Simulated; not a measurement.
# Collinear magnetic orders of hypothetical ScV

Does hypothetical ScV prefer parallel or opposed moments?

Program: an electronic-structure code. Level of theory: PBEsol; plane-wave spin-polarised DFT, collinear, default PAW files, relaxation of atoms and cell. Results are calculated unless marked as measured.

**1. Starting point**

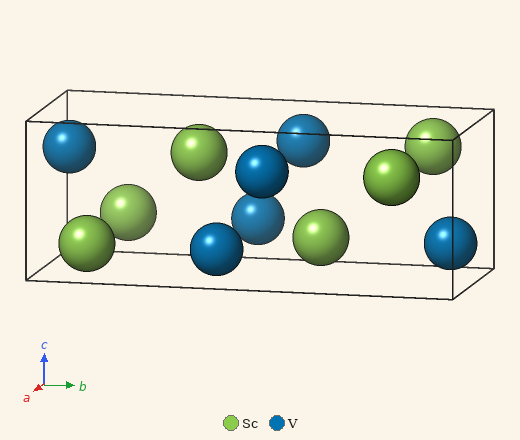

Start, viewed slightly off an axis; scandium green, vanadium blue. This picture shows the conventional cell, with its axes. Some periodic images of atoms are drawn too.

**2. A first, coarse relaxation**

Cell and atoms are relaxed together, until forces and stress fall under their thresholds.

The input, input.yaml:

```yaml
crystal:
  lattice:
    - [2.047306, -5.164249, 0.0]
    - [2.047306, 5.164249, 0.0]
    - [0.0, 0.0, 3.808953]
  atoms:
    - { symbol: Sc, position: [0.14277756, 0.85722244, 0.25] }
    - { symbol: Sc, position: [0.85722244, 0.14277756, 0.75] }
    - { symbol: V, position: [0.44679314, 0.55320686, 0.25], spin: 1.5 }
    - { symbol: V, position: [0.55320686, 0.44679314, 0.75], spin: 1.5 }
magnetization:
  spin_polarized: true
kpoints:
  mp_grid: { grid: [6, 6, 6] }
hamiltonian:
  xc: pbesol
scf:
  occupations: { method: fermi_dirac, width: 0.1 }
  lower_state_search: "off"
relax:
  adjacent_minimum: "off"
  f_tol: 0.05
  max_steps: 40
  cell: { stress_tol: 0.5 }
```

Launch:

```
dft run input.yaml --threads 2 --pin off --max-ram 5120MiB --backend cpu --events-out ev --progress --plain --runs-dir out
```

Numbers of over 12 decimals in the logs are rounded to 6 here.

The program printed:

```text
Engine: dft, aarch64-unknown-linux-gnu
Pseudopotentials: kind: paw
Pseudopotential: Sc, paw, valence charge 11, recommended cutoff 420 eV (normal), Sc.paw
Pseudopotential: V, paw, valence charge 13, recommended cutoff 420 eV (normal), V.paw
Functional definition: PBEsol
  exchange = pbesol_x
  correlation = pbesol_c
Crystal: 4 atoms, lattice volume = 80.543 Å³
Basis set: ecut = 420 eV, 1595 PW (Γ), exchange–correlation on 80×80×54 points (8 copies of the dense FFT grid, shifted against one another)
Bands: 31, of which v1, the nominal top of the filled ones, is band 24 counted from 1 (23 counted from 0)
Symmetry: 8 space group operations
Space group: Cmcm (ITA 63), of the structure as read, at distance tolerance 4.3e-5 Å
Magnetic group: BNS 63.457 (UNI 555), of the structure as read, at distance tolerance 4.3e-5 Å
k-points: 52 of 216
Non-local potential: Sc, projectors of the file, l = 0: 3, l = 1: 2, l = 2: 3, l = 3: 1
Non-local potential: V, projectors of the file, l = 0: 3, l = 1: 2, l = 2: 3, l = 3: 1
PAW form: soft (Blöchl's): semilocal exchange-correlation on the pseudo side does not see the compensation charge
PAW frozen core: Sc, regenerated for the run's functional, and the local potential with it (the file was generated under x = pbe(κ = 0.804, μ = 0.219515), c = pbe(β = 0.066725))
PAW frozen core: V, regenerated for the run's functional, and the local potential with it (the file was generated under x = pbe(κ = 0.804, μ = 0.219515), c = pbe(β = 0.066725))
PAW one-centre angular grid: Sc, 590 points (default); XC on 64 Gauss nodes
PAW one-centre angular grid: V, 590 points (default); XC on 64 Gauss nodes
Initial density: superposition of atomic densities (chi_scale 0.1, normalization cell)
Starting moments: Σ|m| = 3 μB on 2 of 4 sites
Initial wavefunctions: pseudopotential atomic-orbital guess
Functional: x = pbesol(κ = 0.804, μ = 0.123457), c = pbesol(β = 0.046)
SCF iter   1: F=—  HF=-9994.889531 eV  |F-HF|=—  |Δ(HF+E_count)|=         —  Δρ=8.30e-2 (↑3.95e-2 ↓8.30e-2)  dr2=3.06e1  dr2_m=8.65e-1  M=1.801 μB ∫|m|=1.869 μB  β_m=0.30  ethr=3.10e-3  ⟨swp⟩=4.2  Hψ=11392  notcnv=0
preconditioner: auto → Kerker (q_TF=auto, 2.503 Å⁻¹)  [metal: Δε(μ)=0.011 eV  Ē_g=3.339 eV  σ=0.100 eV  W_gap=0.03  n_scr=26 (ndim 8)  ℏωp=16.6 eV  f_vac=0.000  D(μ)=4.75/eV (n_scr^D=40)]
spin=Collinear: Kerker preconditioning applied to the charge; magnetization (m = ρ↑ − ρ↓) channel mixes plain (no charge-response kernel on spin).
SCF iter   2: F=—  HF=-9992.404736 eV  |F-HF|=—  |Δ(HF+E_count)|=    2.48e0  Δρ=4.56e-2 (↑4.56e-2 ↓2.69e-2)  dr2=4.33e0  dr2_m=6.15e-1  M=1.764 μB ∫|m|=1.812 μB  β_m=0.30  ethr=3.10e-3  ⟨swp⟩=3.6  Hψ=7551  notcnv=0
SCF iter   3: F=—  HF=-9991.829423 eV  |F-HF|=—  |Δ(HF+E_count)|=   5.75e-1  Δρ=2.93e-2 (↑2.93e-2 ↓2.15e-2)  dr2=2.18e0  dr2_m=3.29e-1  M=1.735 μB ∫|m|=1.780 μB  β_m=0.30  ethr=3.10e-3  ⟨swp⟩=2.2  Hψ=4835  notcnv=0
SCF iter   4: F=—  HF=-9991.424616 eV  |F-HF|=—  |Δ(HF+E_count)|=   4.05e-1  Δρ=1.82e-2 (↑1.82e-2 ↓1.51e-2)  dr2=1.66e-1  dr2_m=1.75e-1  M=1.718 μB ∫|m|=1.761 μB  β_m=0.30  ethr=3.10e-3  ⟨swp⟩=3.1  Hψ=5852  notcnv=0
SCF iter   5: F=—  HF=-9991.439822 eV  |F-HF|=—  |Δ(HF+E_count)|=   1.52e-2  Δρ=1.64e-2 (↑8.30e-3 ↓1.64e-2)  dr2=2.70e-1  dr2_m=1.02e-1  M=1.683 μB ∫|m|=1.718 μB  β_m=0.30  ethr=3.45e-4  ⟨swp⟩=2.7  Hψ=5978  notcnv=0
SCF iter   6: F=—  HF=-9991.433862 eV  |F-HF|=—  |Δ(HF+E_count)|=   5.96e-3  Δρ=1.22e-2 (↑1.22e-2 ↓8.96e-3)  dr2=3.56e-2  dr2_m=8.06e-2  M=1.598 μB ∫|m|=1.632 μB  β_m=0.30  ethr=3.45e-4  ⟨swp⟩=2.2  Hψ=4781  notcnv=0
SCF iter   7: F=—  HF=-9991.446421 eV  |F-HF|=—  |Δ(HF+E_count)|=   1.26e-2  Δρ=1.09e-2 (↑6.10e-3 ↓1.09e-2)  dr2=7.34e-2  dr2_m=4.95e-2  M=1.560 μB ∫|m|=1.590 μB  β_m=0.30  ethr=7.41e-5  ⟨swp⟩=2.1  Hψ=4885  notcnv=0
[...]
relax step   8: F+E_penalty+E_count = -9992.29508720 eV  Δ(F+E_penalty+E_count) = -2.770e-2 eV  max|allowed force component| = 1.822e-1 eV/Å  Δτ_max = 0.0166 Å  P = +0.703 GPa  Ω = 70.553 Å³  energy of the carried Pulay correction = +1.669e-3 eV  (14 SCF iters, accepted)
relax step  10: F+E_penalty+E_count = -9992.30411361 eV  Δ(F+E_penalty+E_count) = +1.901e-2 eV  max|allowed force component| = 1.277e-1 eV/Å  Δτ_max = 0.0584 Å  P = +0.516 GPa  Ω = 69.406 Å³  energy of the carried Pulay correction = +1.875e-3 eV  (12 SCF iters, dr2 threshold 4.00e-7 eV, rejected (line search))
relax step  12: F+E_penalty+E_count = -9992.35830822 eV  Δ(F+E_penalty+E_count) = -8.324e-3 eV  max|allowed force component| = 5.585e-3 eV/Å  Δτ_max = 0.0296 Å  P = +0.567 GPa  Ω = 69.547 Å³  energy of the carried Pulay correction = +1.850e-3 eV  (11 SCF iters, dr2 threshold 4.00e-7 eV, accepted)
relax step  14: F+E_penalty+E_count = -9992.37705964 eV  Δ(F+E_penalty+E_count) = -1.635e-2 eV  max|allowed force component| = 1.935e-2 eV/Å  Δτ_max = 0.0000 Å  P = +0.607 GPa  Ω = 69.968 Å³  stress off target by 1.36e0 GPa  SCF on the basis re-selected at this cell (its energy is not comparable with the rows above)  (7 SCF iters)
relax step  16: F+E_penalty+E_count = -9992.37981702 eV  Δ(F+E_penalty+E_count) = -5.066e-5 eV  max|allowed force component| = 4.472e-3 eV/Å  Δτ_max = 0.0000 Å  P = +0.140 GPa  Ω = 70.257 Å³  stress off target by 3.25e-1 GPa  SCF on the basis re-selected at this cell (its energy is not comparable with the rows above)  (4 SCF iters)
basis re-selected at this cell: Δ(F+E_penalty+E_count) = -5.066e-5 eV, ΔP = +0.001 GPa vs the last step (what re-selecting the basis moved, of the pressure what is left beyond the Pulay correction that the steps carried, after the strain that the cell walked since its last selection, with what the two solves' SCF thresholds leave and, on support functions, any second-order correction that the steps lacked; it is no m [...]
SCF converged after 4 iterations
Magnetization: -0.0000 μB (24.0000 up, 24.0000 down)
Absolute magnetization: 0.0001 μB (∫|ρ↑−ρ↓|, with the PAW one-centre terms)
Spin contamination: 0.0000 ħ² per cell (⟨S²⟩ above its minimum at these occupations)
Per-site moments (μB) at R_I (Å): [(5.634467468751402e-6, 1.186594), (5.634467468662968e-6, 1.186594), (-2.464328694012002e-5, 1.033221), (-2.4643286940114574e-5, 1.033221)]
Free energy (F): -9992.379817 eV
Harris-Foulkes:  -9992.379817 eV  (|F-HF|=4.58e-10)
Internal energy: -9992.233163 eV  (E = F + TS)
E sigma→0 (E₀):  -9992.306490 eV
Entropy (-TS):   -0.146654 eV (-36.663 meV/atom)
Fermi energy:    13.015660 eV
--- Per-component energies (eV) ---
  E_band       = -632.109949
  E_kinetic    = 1195.412609
  E_local      = -3747.163862  (includes V_loc(G=0)·N_el)
  E_nonlocal   = 83.898512
  E_hartree    = 1525.218795
  E_xc         = -465.300892
  E_vxc        = -586.391858  (∫ρ·V_xc dr)
  E_paw        = -4038.080010  (= ΣΔE_a)
  E_vpaw       = -628.302353  (= ΣTr[D̂ρ^β])
  E_aug_tail   = 0.000545  (compensation charges beyond the density's cutoff)
  E_ewald      = -4546.776268
  E_core_change = 0.557408  (= ΣΔE_core)
  E_smearing   = -0.146654  (= −TS)
  E_closure    = 0.000000  (closes the sum)
  Σ components = -9992.379817   (vs F -9992.379817, Δ=0.00e0)
--- Forces (eV/Å), atoms counted from 1 ---
  atom   1  Sc     0.00000000    -0.00279808     0.00000000
  atom   2  Sc    -0.00000000     0.00279808     0.00000000
  atom   3  V     -0.00000000     0.00447164     0.00000000
  atom   4  V      0.00000000    -0.00447164     0.00000000
  max |Σ_I F_I| component: 1.39e-17 eV/Å
--- Stress (GPa, compression-positive) ---
        0.038563      -0.000000       0.000000
       -0.000000       0.055850       0.000000
        0.000000       0.000000       0.325403
  P = ⅓ Tr σ = 0.1399 GPa (1.399 kbar)
--- Relaxed structure (14 steps of the walk, 12 accepted, 2 SCFs on fresh bases) ---
  F+E_penalty+E_count = -9992.37981702 eV   max|allowed force component| = 4.472e-3 eV/Å   (the final SCF, on the basis selected at the relaxed cell)
  cell:  # Å, volume = 70.2566 Å³
    - [1.443553, -5.522819, 0.0]
    - [1.443553, 5.522819, 0.0]
    - [0.0, 0.0, 4.406194]
  atoms:
    - { symbol: Sc, position: [0.171315, 0.828685, 0.25] }
    - { symbol: Sc, position: [0.828685, 0.171315, 0.750000] }
    - { symbol: V, position: [0.446053, 0.553947, 0.25] }
    - { symbol: V, position: [0.553947, 0.446053, 0.750000] }
```

Wall time 2.8 min (2 threads of Arm Neoverse V2, shared host); peak memory 0.52 GiB; 5.4 min of CPU time.

Step by step:

```csv
step,energy less that of the first step (eV),largest force component (eV/Å),pressure (GPa),volume (Å³)
1,0.0000,0.2515,-2.65,80.54
2,-0.0928,0.4826,2.31,74.56
3,-0.2284,0.3129,3.62,72.11
4,-0.4097,0.1526,4.18,70.29
5,-0.6521,0.2004,1.75,70.78
6,-0.7803,0.1077,0.90,70.49
7,-0.7316,0.1907,-4.48,75.27
8,-0.8080,0.1822,0.70,70.55
9,-0.8360,0.4428,0.43,70.53
10,-0.8170,0.1277,0.52,69.41
11,-0.8629,0.1881,-0.35,70.65
12,-0.8712,0.0056,0.57,69.55
13,-0.8736,0.0179,0.14,69.97
14*,-0.8899,0.0193,0.61,69.97
15,-0.8926,0.0045,0.14,70.26
16*,-0.8927,0.0045,0.14,70.26
```

Relaxation steps marked * repeat the geometry before them on a plane-wave basis chosen anew for their cell, so energy and pressure can jump there. Relaxation steps 7, 10 were tried and not accepted.

Forces are held to the 8 operations that the run works with; a distortion that breaks them can't arise in this run.

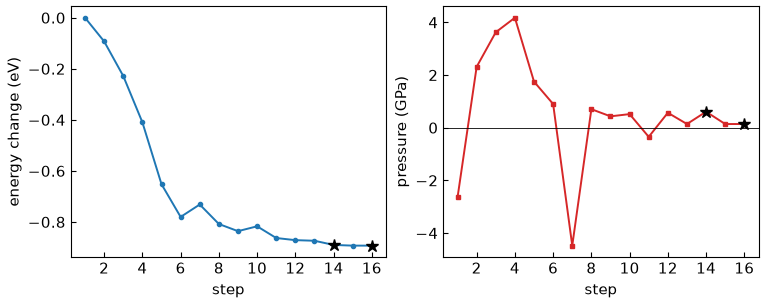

Energy and pressure along the relaxation. Stars mark steps on a basis chosen anew.

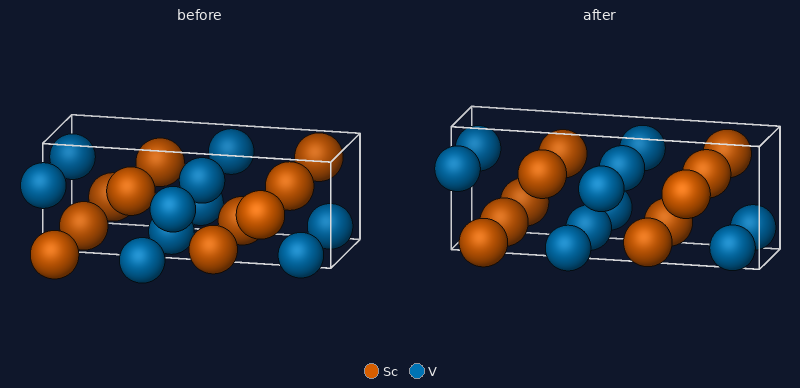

Before and after, at one scale.

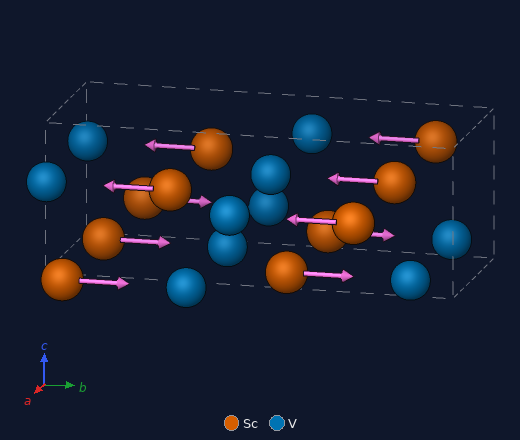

Displacements in the relaxation, exaggerated, measured against the changing cell; the longest in the cell stands for 0.32 Å. 2×1×1 conventional cells are drawn. Some periodic images of atoms are drawn too.

```csv
cell as run,before,after,change
a (Å),5.555,5.708,+2.8 %
b (Å),5.555,5.708,+2.8 %
c (Å),3.809,4.406,+15.7 %
γ (°),136.75,150.70,+10.2 %
volume (Å³/atom),20.14,17.56,-12.8 %
```

The atoms that moved most (Å, as changes of fractional coordinates times the final cell):

```csv
atom,dx,dy,dz,length
Sc1,0.000,-0.315,0.000,0.315
Sc2,0.000,0.315,0.000,0.315
V3,0.000,0.008,0.000,0.008
V4,0.000,-0.008,0.000,0.008
```

Final coordinates:

```xyz
4
Lattice="1.4436 -5.5228 0.0000 1.4436 5.5228 0.0000 0.0000 0.0000 4.4062" Properties=species:S:1:pos:R:3 pbc="T T T"
Sc    1.4436    3.6305    1.1015
Sc    1.4436   -3.6305    3.3046
V     1.4436    0.5959    1.1015
V     1.4436   -0.5959    3.3046
```

The relaxation ends with a largest force component of 0.0045 eV/Å and a pressure of 0.14 GPa.

**3. Relaxation**

This relaxation starts from the cell in which the run before ended, with a plane-wave basis chosen for that cell.

input.yaml, the sections that differ from step 2:

```yaml
crystal:
  lattice:
    - [1.44355287, -5.52281878, 0.0]
    - [1.44355287, 5.52281878, 0.0]
    - [0.0, 0.0, 4.40619385]
  atoms:
    - { symbol: Sc, position: [0.17131494, 0.82868506, 0.25] }
    - { symbol: Sc, position: [0.82868506, 0.17131494, 0.75] }
    - { symbol: V, position: [0.4460532, 0.5539468, 0.25], spin: 1.5 }
    - { symbol: V, position: [0.5539468, 0.4460532, 0.75], spin: 1.5 }
kpoints:
  mp_grid: { grid: [12, 12, 8] }
relax:
  adjacent_minimum: "off"
  f_tol: 0.01
  max_steps: 60
  cell: {}
# magnetization, hamiltonian, scf: as in step 2
```

The program printed:

```text
[...]
Crystal: 4 atoms, lattice volume = 70.257 Å³
Basis set: ecut = 420 eV, 1381 PW (Γ), exchange–correlation on 80×80×60 points (8 copies of the dense FFT grid, shifted against one another)
Bands: 31, of which v1, the nominal top of the filled ones, is band 24 counted from 1 (23 counted from 0)
Symmetry: 8 space group operations
[...]
k-points: 215 of 1152
[...]
Starting moments: Σ|m| = 3 μB on 2 of 4 sites
[...]
SCF iter   1: F=—  HF=-9992.818083 eV  |F-HF|=—  |Δ(HF+E_count)|=         —  Δρ=5.25e-2 (↑5.25e-2 ↓4.09e-2)  dr2=3.87e0  dr2_m=1.05e0  M=1.453 μB ∫|m|=1.830 μB  β_m=0.30  ethr=3.10e-3  ⟨swp⟩=3.8  Hψ=43381  notcnv=0
[...]
SCF iter  19: F=-9992.378328 eV  HF=-9992.378328 eV  |F-HF|=4.55e-11  |Δ(HF+E_count)|=   4.47e-9  Δρ=3.05e-7 (↑3.03e-7 ↓3.05e-7)  dr2=2.50e-11  dr2_m=4.31e-11  M=-0.000 μB ∫|m|=0.000 μB  ethr=3.01e-12  ⟨swp⟩=1.0  Hψ=38436  notcnv=0
[...]
SCF 1 converged in 19 iterations: F = -9992.378328 eV  dr2 = 2.50e-11
[...]
relax step   1: F+E_penalty+E_count = -9992.37832752 eV  Δ(F+E_penalty+E_count) = +0.000e0 eV  max|allowed force component| = 1.415e-2 eV/Å  Δτ_max = 0.0000 Å  P = +0.161 GPa  Ω = 70.257 Å³  (19 SCF iters, dr2 threshold 1.00e-7 eV, accepted)
[...]
relax step   2: F+E_penalty+E_count = -9992.37864495 eV  Δ(F+E_penalty+E_count) = -3.174e-4 eV  max|allowed force component| = 2.155e-2 eV/Å  Δτ_max = 0.0044 Å  P = -0.049 GPa  Ω = 70.433 Å³  energy of the carried Pulay correction = -3.495e-5 eV  (9 SCF iters, dr2 threshold 4.00e-7 eV, accepted)
[...]
relax step   4: F+E_penalty+E_count = -9992.37882104 eV  Δ(F+E_penalty+E_count) = -1.896e-5 eV  max|allowed force component| = 9.938e-3 eV/Å  Δτ_max = 0.0000 Å  P = +0.008 GPa  Ω = 70.355 Å³  stress off target by 3.49e-2 GPa  SCF on the basis re-selected at this cell (its energy is not comparable with the rows above)  (5 SCF iters)
[...]
SCF converged after 5 iterations
Magnetization: 0.0000 μB (24.0000 up, 24.0000 down)
Absolute magnetization: 0.0000 μB (∫|ρ↑−ρ↓|, with the PAW one-centre terms)
[...]
Per-site moments (μB) at R_I (Å): [(-2.5494918152507645e-6, 1.185441), (-2.5494918153068144e-6, 1.185441), (9.082383037255509e-6, 1.036359), (9.08238303714068e-6, 1.036359)]
Free energy (F): -9992.378821 eV
[...]
Internal energy: -9992.235119 eV  (E = F + TS)
E sigma→0 (E₀):  -9992.306970 eV
Entropy (-TS):   -0.143702 eV (-35.925 meV/atom)
Fermi energy:    13.003482 eV
[...]
--- Forces (eV/Å), atoms counted from 1 ---
  atom   1  Sc     0.00000000    -0.00217140     0.00000000
  atom   2  Sc     0.00000000     0.00217140     0.00000000
  atom   3  V      0.00000000     0.00993803     0.00000000
  atom   4  V      0.00000000    -0.00993803     0.00000000
  max |Σ_I F_I| component: 0.00e0 eV/Å
--- Stress (GPa, compression-positive) ---
        0.009139       0.000000       0.000000
        0.000000      -0.018713       0.000000
        0.000000       0.000000       0.034863
  P = ⅓ Tr σ = 0.0084 GPa (0.084 kbar)
--- Relaxed structure (3 steps of the walk, 3 accepted, 1 SCFs on fresh bases) ---
[...]
cell:  # Å, volume = 70.3546 Å³
    - [1.440541, -5.522564, 0.0]
    - [1.440541, 5.522564, 0.0]
    - [0.0, 0.0, 4.421769]
  atoms:
    - { symbol: Sc, position: [0.171116, 0.828884, 0.250000] }
    - { symbol: Sc, position: [0.828884, 0.171116, 0.750000] }
    - { symbol: V, position: [0.445979, 0.554021, 0.250000] }
    - { symbol: V, position: [0.554021, 0.445979, 0.750000] }
```

Wall time 1.9 min (2 threads); peak memory 0.89 GiB; 3.7 min of CPU time.

The steps of the relaxation:

```csv
step,energy less that of the first step (eV),largest force component (eV/Å),pressure (GPa),volume (Å³)
1,0.0000,0.0142,0.16,70.26
2,-0.0003,0.0215,-0.05,70.43
3,-0.0005,0.0100,0.01,70.35
4*,-0.0005,0.0099,0.01,70.35
```

Relaxation steps marked * repeat the geometry before them on a plane-wave basis chosen anew for their cell, so energy and pressure can jump there.

The run keeps the 8 symmetry operations that it works with, so distortions that break them were not tested.

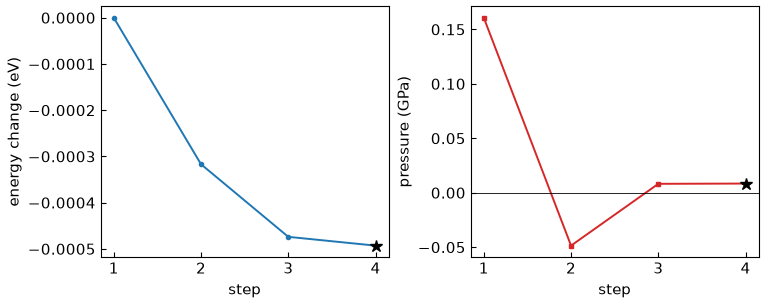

Energy and pressure along the relaxation. Stars mark steps on a basis chosen anew.

```csv
"conventional cell, symmetrised",before,after,change
a (Å),2.887,2.881,-0.2 %
b (Å),11.046,11.045,-0.0 %
c (Å),4.406,4.422,+0.4 %
volume (Å³/atom),17.56,17.59,+0.1 %
```

Final coordinates:

```xyz
4
Lattice="1.4405 -5.5226 0.0000 1.4405 5.5226 0.0000 0.0000 0.0000 4.4218" Properties=species:S:1:pos:R:3 pbc="T T T"
Sc    1.4405    3.6326    1.1054
Sc    1.4405   -3.6326    3.3163
V     1.4405    0.5967    1.1054
V     1.4405   -0.5967    3.3163
```

The cell grew by 0.1 % in volume.

(Continued in part 2 of 2.)

[Logs and program files are shortened in this print: banners, set-up blocks, solver, clock and traceback lines can be left out without a mark of their own.]

[Logs are printed without paths, hosts, clocks, repeated set-up lines and the standing remarks that a program may print on its own settings, such as how far it seeks lower states.]

[Hosts, paths, dates, database ids (printed as entryN), source tags and the programs' standing remarks are cut or masked in the printed files.]

[Where a cell is said to come from a database of computed structures, the database is the Materials Project.]
